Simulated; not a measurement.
# Geometry relaxation of TlB$_{2}$N$_{3}$ (part 1 of 3)

TlB$_{2}$N$_{3}$ (12 atoms in the cell), computed with DFT PBEsol, scalar-relativistic, plane waves, PAW, no spin polarisation.

The structure was made by swapping elements on the sites of another compound; it need not be a known phase. It belongs to a series of runs on one base structure; here: Ga -> B, In -> Tl on all its sites, cell and atoms relaxed.

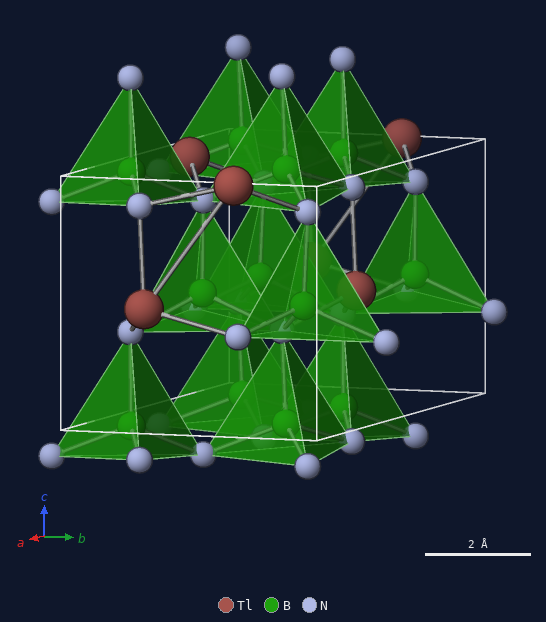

Figure 1. The input geometry (polyhedral view of the cell 2 times as large as that of the calculation, set on its symmetry axes, seen slightly off an axis; polyhedra are completed across the faces of the cell). An atom can appear more than once, as a periodic image.

### The input
```yaml
crystal:
  lattice:
    - [4.5629044038, -2.6318559257, 0.0]
    - [4.5629044038, 2.6318559257, 0.0]
    - [0.0, 0.0, 4.915352845]
  atoms:
    - { symbol: Tl, position: [0.3252227421, 0.6747772579, 0.9897489538] }
    - { symbol: Tl, position: [0.6747772579, 0.3252227421, 0.4897489538] }
    - { symbol: B, position: [0.0069945023, 0.3338844484, 0.992640225] }
    - { symbol: B, position: [0.6661155516, 0.9930054977, 0.992640225] }
    - { symbol: B, position: [0.9930054977, 0.6661155516, 0.492640225] }
    - { symbol: B, position: [0.3338844484, 0.0069945023, 0.492640225] }
    - { symbol: "N", position: [0.0264767011, 0.3336441491, 0.3589520516] }
    - { symbol: "N", position: [0.6663558509, 0.9735232989, 0.3589520516] }
    - { symbol: "N", position: [0.9735232989, 0.6663558509, 0.8589520516] }
    - { symbol: "N", position: [0.3336441491, 0.0264767011, 0.8589520516] }
    - { symbol: "N", position: [0.3078788721, 0.6921211279, 0.3950674931] }
    - { symbol: "N", position: [0.6921211279, 0.3078788721, 0.8950674931] }
basis:
  ecutwfc: 420
kpoints:
  mp_grid: { grid: [4, 4, 4] }
hamiltonian:
  xc: pbesol
scf:
  occupations: { method: gaussian, width: 0.1 }
output:
  forces: true
  stress: true
  eigenvalues: true
relax:
  adjacent_minimum: "off"
  f_tol: 0.05
  max_steps: 60
  cell: { stress_tol: 0.5 }
```

Launched with:
```bash
dft run input.yaml --threads 2 --pin off --max-ram 5120MiB --backend cpu --events-out ev --progress --plain --runs-dir out
```

### Output
```
Engine: dft, x86_64-unknown-linux-gnu
Pseudopotentials: kind: paw
Pseudopotential: Tl, paw, valence charge 13, recommended cutoff 420 eV (normal), Tl.paw
Pseudopotential: B, paw, valence charge 3, recommended cutoff 420 eV (normal), B.paw
Pseudopotential: N, paw, valence charge 5, recommended cutoff 420 eV (normal), N.paw
Functional definition: PBEsol
  exchange = pbesol_x
  correlation = pbesol_c
Crystal: 12 atoms, lattice volume = 118.056 Å³
Basis set: ecut = 420 eV, 2303 PW (Γ), exchange–correlation on 72×72×72 points (8 copies of the dense FFT grid, shifted against one another)
Bands: 46, of which v1, the nominal top of the filled ones, is band 34 counted from 1 (33 counted from 0)
Symmetry: 4 space group operations
Space group: Cmc21 (ITA 36), of the structure as read, at distance tolerance 4.9e-5 Å
k-points: 21 of 64 (time reversal used)
Non-local potential: Tl, projectors of the file, l = 0: 2, l = 1: 2, l = 2: 2, l = 3: 1
Non-local potential: B, projectors of the file, l = 0: 2, l = 1: 2, l = 2: 1
Non-local potential: N, projectors of the file, l = 0: 2, l = 1: 2, l = 2: 1
PAW form: soft (Blöchl's): semilocal exchange-correlation on the pseudo side does not see the compensation charge
PAW frozen core: Tl, regenerated for the run's functional, and the local potential with it (the file was generated under x = pbe(κ = 0.804, μ = 0.2195149727645171), c = pbe(β = 0.06672455060314922))
PAW frozen core: B, regenerated for the run's functional, and the local potential with it (the file was generated under x = pbe(κ = 0.804, μ = 0.2195149727645171), c = pbe(β = 0.06672455060314922))
PAW frozen core: N, regenerated for the run's functional, and the local potential with it (the file was generated under x = pbe(κ = 0.804, μ = 0.2195149727645171), c = pbe(β = 0.06672455060314922))
PAW one-centre angular grid: Tl, 590 points (default); XC on 64 Gauss nodes
PAW one-centre angular grid: B, 110 points (default); XC on 64 Gauss nodes
PAW one-centre angular grid: N, 110 points (default); XC on 64 Gauss nodes
Initial density: superposition of atomic densities (neutral atoms: chi_scale 0, normalization atom), corrected by the library's trained network
Initial wavefunctions: pseudopotential atomic-orbital guess
Functional: x = pbesol(κ = 0.804, μ = 0.12345679012345678), c = pbesol(β = 0.046)
SCF iter   1: F=—  HF=-25468.140393 eV  |F-HF|=—  |Δ(HF+E_count)|=         —  Δρ=1.44e-2  dr2=2.39e-1  ethr=1.77e-3  ⟨swp⟩=6.1  Hψ=4364  notcnv=0  defer=1
preconditioner: auto → Resta (q_TF=auto, 2.489 Å⁻¹)  ε∞=5.0  [insulator: Δε(μ)=2.109 eV  Ē_g=14.009 eV  σ=0.100 eV  W_gap=1.00  n_scr=26 (ndim 8)  ℏωp=28.2 eV  f_vac=0.000  D(μ)=0.00/eV (n_scr^D=0)  ε∞_Penn≈5.0]
SCF iter   2: F=—  HF=-25468.080445 eV  |F-HF|=—  |Δ(HF+E_count)|=   5.99e-2  Δρ=3.43e-3  dr2=1.44e-2  ethr=3.52e-4  ⟨swp⟩=2.1  Hψ=1549  notcnv=0  defer=124
SCF iter   3: F=—  HF=-25468.077120 eV  |F-HF|=—  |Δ(HF+E_count)|=   3.32e-3  Δρ=1.73e-3  dr2=4.49e-3  ethr=2.12e-5  ⟨swp⟩=2.7  Hψ=1242  notcnv=0  defer=124
SCF iter   4: F=—  HF=-25468.075837 eV  |F-HF|=—  |Δ(HF+E_count)|=   1.28e-3  Δρ=5.35e-4  dr2=2.71e-4  ethr=6.61e-6  ⟨swp⟩=2.4  Hψ=1340  notcnv=0  defer=124
SCF iter   5: F=—  HF=-25468.075803 eV  |F-HF|=—  |Δ(HF+E_count)|=   3.35e-5  Δρ=1.80e-4  dr2=3.62e-5  ethr=3.99e-7  ⟨swp⟩=2.0  Hψ=1488  notcnv=0  defer=124
SCF iter   6: F=—  HF=-25468.075822 eV  |F-HF|=—  |Δ(HF+E_count)|=   1.84e-5  Δρ=4.56e-5  dr2=2.29e-6  ethr=5.32e-8  ⟨swp⟩=2.0  Hψ=1155  notcnv=0  defer=124
SCF iter   7: F=-25468.075823 eV  HF=-25468.075823 eV  |F-HF|=4.14e-8  |Δ(HF+E_count)|=   1.20e-6  Δρ=6.62e-6  dr2=5.13e-8  ethr=1.47e-10  ⟨swp⟩=9.8  Hψ=4900  notcnv=0
SCF 1 converged in 7 iterations: F = -25468.075823 eV  dr2 = 5.13e-8
  greatest PAW one-centre occupation: 0.967 electrons in one spin orbital (limit 2), on the Tl atom at site 0 (counted from 0), in its partial waves of l = 2
relax step   1: F+E_penalty+E_count = -25468.07582309 eV  Δ(F+E_penalty+E_count) = +0.000e0 eV  max|allowed force component| = 6.697e0 eV/Å  Δτ_max = 0.0000 Å  P = -7.030 GPa  Ω = 118.056 Å³  (7 SCF iters, dr2 threshold 1.00e-7 eV, accepted)
Crystal: 12 atoms, lattice volume = 113.171 Å³
Basis set: ecut = 420 eV, 2183 PW (Γ), exchange–correlation on 72×72×72 points (8 copies of the dense FFT grid, shifted against one another)
Initial density: handed on by an earlier stage of this run
Initial wavefunctions: those handed on with the density
iter 1 solved again at ethr=4.58e-4 eV; its pass at ethr=3.10e-3 eV (dr2=3.11e-1 eV) is discarded
SCF iter   1: F=—  HF=-25473.781597 eV  |F-HF|=—  |Δ(HF+E_count)|=         —  Δρ=1.97e-2  dr2=3.23e-1  ethr=4.58e-4  ⟨swp⟩=1.8  Hψ=5120  notcnv=0
preconditioner: auto → Resta (q_TF=auto, 2.506 Å⁻¹)  ε∞=5.0  [insulator: Δε(μ)=2.381 eV  Ē_g=14.343 eV  σ=0.100 eV  W_gap=1.00  n_scr=26 (ndim 8)  ℏωp=28.8 eV  f_vac=0.000  D(μ)=0.00/eV (n_scr^D=0)  ε∞_Penn≈5.0]
SCF iter   2: F=—  HF=-25473.720489 eV  |F-HF|=—  |Δ(HF+E_count)|=   6.11e-2  Δρ=1.02e-2  dr2=8.51e-2  ethr=4.58e-4  ⟨swp⟩=2.2  Hψ=1288  notcnv=0
SCF iter   3: F=—  HF=-25473.703958 eV  |F-HF|=—  |Δ(HF+E_count)|=   1.65e-2  Δρ=3.69e-3  dr2=1.48e-2  ethr=1.25e-4  ⟨swp⟩=2.0  Hψ=1447  notcnv=0
SCF iter   4: F=—  HF=-25473.701083 eV  |F-HF|=—  |Δ(HF+E_count)|=   2.88e-3  Δρ=7.53e-4  dr2=3.96e-4  ethr=2.18e-5  ⟨swp⟩=2.0  Hψ=1268  notcnv=0
SCF iter   5: F=—  HF=-25473.701038 eV  |F-HF|=—  |Δ(HF+E_count)|=   4.52e-5  Δρ=1.49e-4  dr2=1.77e-5  ethr=5.82e-7  ⟨swp⟩=2.0  Hψ=1574  notcnv=0
SCF iter   6: F=—  HF=-25473.701040 eV  |F-HF|=—  |Δ(HF+E_count)|=   1.84e-6  Δρ=5.13e-5  dr2=2.88e-6  ethr=2.61e-8  ⟨swp⟩=2.3  Hψ=1579  notcnv=0
SCF iter   7: F=-25473.701040 eV  HF=-25473.701040 eV  |F-HF|=3.05e-7  |Δ(HF+E_count)|=   4.46e-7  Δρ=2.36e-5  dr2=5.20e-7  ethr=1.76e-9  ⟨swp⟩=7.4  Hψ=4224  notcnv=0
SCF 2 converged in 7 iterations: F = -25473.701040 eV  dr2 = 5.20e-7
  greatest PAW one-centre occupation: 0.968 electrons in one spin orbital (limit 2), on the Tl atom at site 0 (counted from 0), in its partial waves of l = 2
relax step   2: F+E_penalty+E_count = -25473.70103995 eV  Δ(F+E_penalty+E_count) = -5.625e0 eV  max|allowed force component| = 3.035e0 eV/Å  Δτ_max = 0.1946 Å  P = -15.146 GPa  Ω = 113.171 Å³  energy of the carried Pulay correction = +1.899e-2 eV  (7 SCF iters, dr2 threshold 1.20e-6 eV, accepted)
Crystal: 12 atoms, lattice volume = 101.268 Å³
Basis set: ecut = 420 eV, 2021 PW (Γ), exchange–correlation on 72×72×72 points (8 copies of the dense FFT grid, shifted against one another)
iter 1 solved again at ethr=9.94e-4 eV; its pass at ethr=3.10e-3 eV (dr2=6.76e-1 eV) is discarded
SCF iter   1: F=—  HF=-25476.214916 eV  |F-HF|=—  |Δ(HF+E_count)|=         —  Δρ=2.59e-2  dr2=6.79e-1  ethr=9.94e-4  ⟨swp⟩=2.3  Hψ=5322  notcnv=0
preconditioner: auto → Resta (q_TF=auto, 2.553 Å⁻¹)  ε∞=5.0  [insulator: Δε(μ)=1.845 eV  Ē_g=15.275 eV  σ=0.100 eV  W_gap=1.00  n_scr=26 (ndim 8)  ℏωp=30.4 eV  f_vac=0.000  D(μ)=0.00/eV (n_scr^D=0)  ε∞_Penn≈5.0]
SCF iter   2: F=—  HF=-25476.059245 eV  |F-HF|=—  |Δ(HF+E_count)|=   1.56e-1  Δρ=1.33e-2  dr2=2.03e-1  ethr=9.94e-4  ⟨swp⟩=2.0  Hψ=1219  notcnv=0
SCF iter   3: F=—  HF=-25475.991924 eV  |F-HF|=—  |Δ(HF+E_count)|=   6.73e-2  Δρ=1.86e-3  dr2=4.36e-3  ethr=2.99e-4  ⟨swp⟩=2.3  Hψ=1537  notcnv=0
SCF iter   4: F=—  HF=-25475.991035 eV  |F-HF|=—  |Δ(HF+E_count)|=   8.89e-4  Δρ=5.05e-4  dr2=1.65e-4  ethr=6.41e-6  ⟨swp⟩=2.0  Hψ=1545  notcnv=0
SCF iter   5: F=—  HF=-25475.991034 eV  |F-HF|=—  |Δ(HF+E_count)|=   1.38e-6  Δρ=7.26e-5  dr2=5.24e-6  ethr=2.42e-7  ⟨swp⟩=2.4  Hψ=1657  notcnv=0
SCF iter   6: F=-25475.991034 eV  HF=-25475.991034 eV  |F-HF|=3.79e-8  |Δ(HF+E_count)|=   4.89e-7  Δρ=1.82e-5  dr2=2.55e-7  ethr=1.76e-9  ⟨swp⟩=8.7  Hψ=4551  notcnv=0
SCF 3 converged in 6 iterations: F = -25475.991034 eV  dr2 = 2.55e-7
  greatest PAW one-centre occupation: 0.971 electrons in one spin orbital (limit 2), on the Tl atom at site 1 (counted from 0), in its partial waves of l = 2
relax step   3: F+E_penalty+E_count = -25475.99103441 eV  Δ(F+E_penalty+E_count) = -2.290e0 eV  max|allowed force component| = 9.278e-1 eV/Å  Δτ_max = 0.1977 Å  P = +4.013 GPa  Ω = 101.268 Å³  energy of the carried Pulay correction = +6.882e-2 eV  (6 SCF iters, dr2 threshold 1.20e-6 eV, accepted)
Crystal: 12 atoms, lattice volume = 100.939 Å³
Basis set: ecut = 420 eV, 1993 PW (Γ), exchange–correlation on 72×72×72 points (8 copies of the dense FFT grid, shifted against one another)
iter 1 solved again at ethr=6.15e-5 eV; its pass at ethr=3.10e-3 eV (dr2=4.18e-2 eV) is discarded
SCF iter   1: F=—  HF=-25476.187525 eV  |F-HF|=—  |Δ(HF+E_count)|=         —  Δρ=7.34e-3  dr2=4.21e-2  ethr=6.15e-5  ⟨swp⟩=1.8  Hψ=4305  notcnv=0
preconditioner: auto → Resta (q_TF=auto, 2.554 Å⁻¹)  ε∞=5.0  [insulator: Δε(μ)=1.439 eV  Ē_g=15.284 eV  σ=0.100 eV  W_gap=1.00  n_scr=26 (ndim 8)  ℏωp=30.5 eV  f_vac=0.000  D(μ)=0.00/eV (n_scr^D=0)  ε∞_Penn≈5.0]
SCF iter   2: F=—  HF=-25476.179420 eV  |F-HF|=—  |Δ(HF+E_count)|=   8.10e-3  Δρ=3.65e-3  dr2=1.02e-2  ethr=6.15e-5  ⟨swp⟩=1.2  Hψ=970  notcnv=0
SCF iter   3: F=—  HF=-25476.176865 eV  |F-HF|=—  |Δ(HF+E_count)|=   2.56e-3  Δρ=4.87e-4  dr2=1.88e-4  ethr=1.50e-5  ⟨swp⟩=2.2  Hψ=1296  notcnv=0
SCF iter   4: F=—  HF=-25476.176847 eV  |F-HF|=—  |Δ(HF+E_count)|=   1.85e-5  Δρ=8.38e-5  dr2=4.56e-6  ethr=2.76e-7  ⟨swp⟩=2.3  Hψ=1440  notcnv=0
iter 5 did not close the SCF: its close was put off for the readings that it lacked (scf_convergence_deferred on its scf_iter line)
SCF iter   5: F=-25476.176847 eV  HF=-25476.176847 eV  |F-HF|=6.85e-8  |Δ(HF+E_count)|=   1.91e-7  Δρ=1.65e-5  dr2=2.47e-7  ethr=6.70e-9  ⟨swp⟩=2.6  Hψ=1649  notcnv=0
SCF iter   6: F=-25476.176847 eV  HF=-25476.176847 eV  |F-HF|=2.77e-9  |Δ(HF+E_count)|=  6.04e-10  Δρ=3.01e-6  dr2=7.91e-9  ethr=3.64e-10  ⟨swp⟩=4.4  Hψ=3942  notcnv=0
SCF 4 converged in 6 iterations: F = -25476.176847 eV  dr2 = 7.91e-9
  greatest PAW one-centre occupation: 0.971 electrons in one spin orbital (limit 2), on the Tl atom at site 0 (counted from 0), in its partial waves of l = 2
relax step   4: F+E_penalty+E_count = -25476.17684671 eV  Δ(F+E_penalty+E_count) = -1.858e-1 eV  max|allowed force component| = 3.352e-1 eV/Å  Δτ_max = 0.0568 Å  P = +3.444 GPa  Ω = 100.939 Å³  energy of the carried Pulay correction = +7.028e-2 eV  (6 SCF iters, dr2 threshold 1.20e-6 eV, accepted)
Crystal: 12 atoms, lattice volume = 101.826 Å³
Basis set: ecut = 420 eV, 2037 PW (Γ), exchange–correlation on 72×72×72 points (8 copies of the dense FFT grid, shifted against one another)
iter 1 solved again at ethr=3.36e-5 eV; its pass at ethr=3.10e-3 eV (dr2=2.28e-2 eV) is discarded
SCF iter   1: F=—  HF=-25476.232985 eV  |F-HF|=—  |Δ(HF+E_count)|=         —  Δρ=4.95e-3  dr2=2.25e-2  ethr=3.36e-5  ⟨swp⟩=2.4  Hψ=4710  notcnv=0
preconditioner: auto → Resta (q_TF=auto, 2.551 Å⁻¹)  ε∞=5.0  [insulator: Δε(μ)=1.218 eV  Ē_g=15.175 eV  σ=0.100 eV  W_gap=1.00  n_scr=26 (ndim 8)  ℏωp=30.3 eV  f_vac=0.000  D(μ)=0.00/eV (n_scr^D=0)  ε∞_Penn≈5.0]
SCF iter   2: F=—  HF=-25476.228634 eV  |F-HF|=—  |Δ(HF+E_count)|=   4.35e-3  Δρ=2.40e-3  dr2=5.15e-3  ethr=3.31e-5  ⟨swp⟩=1.3  Hψ=986  notcnv=0
SCF iter   3: F=—  HF=-25476.227400 eV  |F-HF|=—  |Δ(HF+E_count)|=   1.23e-3  Δρ=3.87e-4  dr2=9.91e-5  ethr=7.58e-6  ⟨swp⟩=2.0  Hψ=1259  notcnv=0
SCF iter   4: F=—  HF=-25476.227402 eV  |F-HF|=—  |Δ(HF+E_count)|=   2.34e-6  Δρ=5.91e-5  dr2=2.30e-6  ethr=1.46e-7  ⟨swp⟩=2.5  Hψ=1628  notcnv=0
iter 5 did not close the SCF: its close was put off for the readings that it lacked (scf_convergence_deferred on its scf_iter line)
SCF iter   5: F=-25476.227402 eV  HF=-25476.227402 eV  |F-HF|=4.36e-8  |Δ(HF+E_count)|=   4.72e-7  Δρ=1.63e-5  dr2=2.26e-7  ethr=3.39e-9  ⟨swp⟩=2.6  Hψ=1762  notcnv=0
SCF iter   6: F=-25476.227402 eV  HF=-25476.227402 eV  |F-HF|=2.25e-9  |Δ(HF+E_count)|=   1.86e-8  Δρ=3.51e-6  dr2=9.13e-9  ethr=3.32e-10  ⟨swp⟩=5.2  Hψ=3894  notcnv=0
SCF 5 converged in 6 iterations: F = -25476.227402 eV  dr2 = 9.13e-9
relax step   5: F+E_penalty+E_count = -25476.22740234 eV  Δ(F+E_penalty+E_count) = -5.056e-2 eV  max|allowed force component| = 1.535e-1 eV/Å  Δτ_max = 0.0348 Å  P = +0.407 GPa  Ω = 101.826 Å³  energy of the carried Pulay correction = +6.637e-2 eV  (6 SCF iters, dr2 threshold 1.20e-6 eV, accepted)
Crystal: 12 atoms, lattice volume = 101.945 Å³
Basis set: ecut = 420 eV, 2061 PW (Γ), exchange–correlation on 72×72×72 points (8 copies of the dense FFT grid, shifted against one another)
iter 1 solved again at ethr=1.41e-5 eV; its pass at ethr=3.10e-3 eV (dr2=9.61e-3 eV) is discarded
```

Run time: the PBEsol cell relaxation behind this (12 atoms in its input) took 63 s (wall time) on 2 threads of AMD EPYC 7R43 (Zen 3), with a peak memory of 0.48 GiB. The host was shared, and the program was a development build.
